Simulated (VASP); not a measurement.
# Atoms in SrGeO₃

SrGeO₃ in the cubic space group Pm3̄m, with a = 3.773 Å. Cell and atoms were relaxed with LDA in VASP.

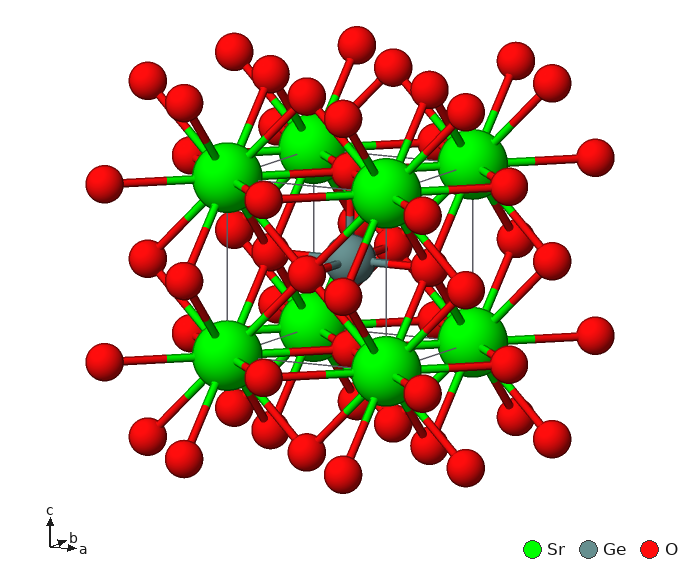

Thin lines mark the conventional cell. Atoms beyond the cell are drawn where they complete the neighbours of those inside.

Around each Sr lie twelve O, at the corners of a regular cuboctahedron, 2.67 Å away. Around each Ge lie six O, at the corners of a regular octahedron, 1.89 Å away. The SrO₁₂ cuboctahedra share faces and corners with one another. The GeO₆ octahedra share corners with one another. Each O is bound to two Ge and four Sr. Taken together, the bonds run through the whole crystal in three dimensions.

With 1 formula unit in a cell of 53.7 Å³ the density is 6.44 g/cm³.

Cost of the run (VASP, cell relaxation, LDA, SrGeO3, 5 atoms, k-mesh 6×6×6, cutoff 520 eV): 23 s of wall time on 4 MPI ranks of Intel Xeon Platinum 8259CL at 2.50GHz (Skylake/Cascade Lake), shared host.
